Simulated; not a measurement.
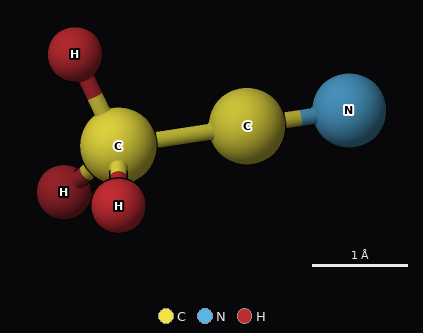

**Figure 1.** The input geometry (ball-and-stick view, seen at a tilt).

**Single-point calculation of C₂H₃N**

- system: C₂H₃N
- method: RHF-MP2, frozen core/def2-QZVPPD

The geometry is one partner of a complex, in the basis of both. The input adds 1 ghost centres (basis functions without nuclei or electrons, not drawn) at the places of a partner molecule, so the energy is that in the basis of the pair. The geometry comes from this level: PBE0-D4/def2-TZVP.

The input
```yaml
crystal:
  periodic: [false, false, false]
  atoms:
    - {symbol: C, position_ang: [1.071398, -0.188723, 0.045723]}
    - {symbol: C, position_ang: [-0.344845, 0.060332, -0.012221]}
    - {symbol: N, position_ang: [-1.471974, 0.258596, -0.059354]}
    - {symbol: H, position_ang: [1.317587, -1.042598, -0.588747]}
    - {symbol: H, position_ang: [1.611232, 0.692815, -0.306034]}
    - {symbol: H, position_ang: [1.362007, -0.405672, 1.075627]}
basis:
  gaussian:
    orbitals: "def2-QZVPPD.json"
    ghost_atoms:
      - {symbol: Ag, position_ang: [-3.545403, 0.625150, -0.154994]}
correlation: {method: mp2}
```

Machine: 4 threads of Intel Xeon @ 2.90GHz, 31 GiB of memory available, shared host.

Launch command:
```bash
dft run in.yaml --threads 4 --pin off --events-out ev --progress --plain --max-ram 9574MiB
```

What the program printed
```
Functional definition: HF
  name "HF"
  cite "Fock, Z. Phys. 61, 126 (1930) doi:10.1007/BF01340294"
  parent pbe
  exchange = exact_x
  correlation = 0
2278 factors; integrals over basis functions are off by at most 7.7e-4 eV
mean field evaluation 1: about -3588.7403 eV, gradient 3.3e1 eV
mean field evaluation 2: about -3588.7410 eV, gradient 3.3e1 eV
mean field evaluation 4: about -3591.3975 eV, gradient 4.8e0 eV
mean field evaluation 8: about -3591.4735 eV, gradient 2.8e-1 eV
mean field -3591.47392173 eV, -131.9842322352 hartree, gradient 9.1e-6 eV, S^2 0.000000; 0 other end points of the search recorded, 0 dependent functions left out
3 core orbitals not correlated: weight in the atoms' cores, before any rotation towards them, 1.000 or more for the frozen orbitals, at most 0.000 for the correlated occupied ones
reference -3591.47392173 eV, -131.9842322352 hartree; 8, 8 occupied and 365, 365 virtual orbitals, 2278 factors
second order -14.85827439 eV of doubles, -0.00000000 eV of singles
Total energy: -3606.33219613 eV, -132.5302637479 hartree
```

Summary

| quantity | value |
| --- | --- |
| outcome | converged |
| total energy | −3606.3322 eV |
| mean-field energy | −3591.4739 eV |
| SCF solution under orbital rotations | stable |
| wall time | 14 s (CPU time 50 s) |
| peak memory | 1.6 GiB |
